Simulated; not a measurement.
# ³⁹K MAS NMR of KYP₂O₇ at two fields

KYP₂O₇ (space group Cmcm, No. 63). The field gradients at the nuclei come from a PBEsol calculation by the program. ³⁹K has spin 3/2. Drawn is its central transition under fast spinning, to second order in the quadrupolar coupling, with 4.3 ppm of broadening; dotted lines mark the isotropic shift.

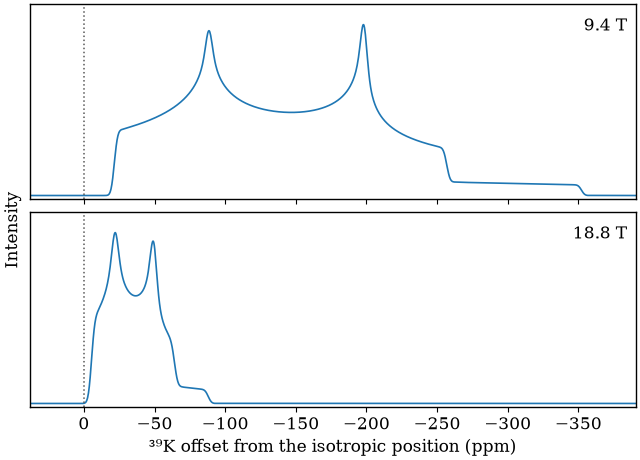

| site | neighbours | atoms in the computed cell | C_Q (MHz) | η |
| --- | --- | --- | --- | --- |
| K | ten O at 2.96 to 3.21 Å | 2 | 1.39 | 0.34 |

One site gives one such line: its steps and horns come from crystallites in all orientations, not from several sites. The second-order effect pulls the line to the right of its isotropic position, the centre of gravity of K by 143.5 ppm at 9.4 T and by 35.9 ppm at 18.8 T. In ppm it falls with the square of the field, so the line also narrows by the same factor, 4.0. Whether KYP₂O₇ takes this structure at room conditions isn't tested here.

Cost of the run (SCF and fields at the nuclei, PBEsol, KYP2O7, 22 atoms, k-mesh 4×4×2, cutoff 420 eV): 7.3 s of wall time on 4 threads of Arm Neoverse V1, shared host.
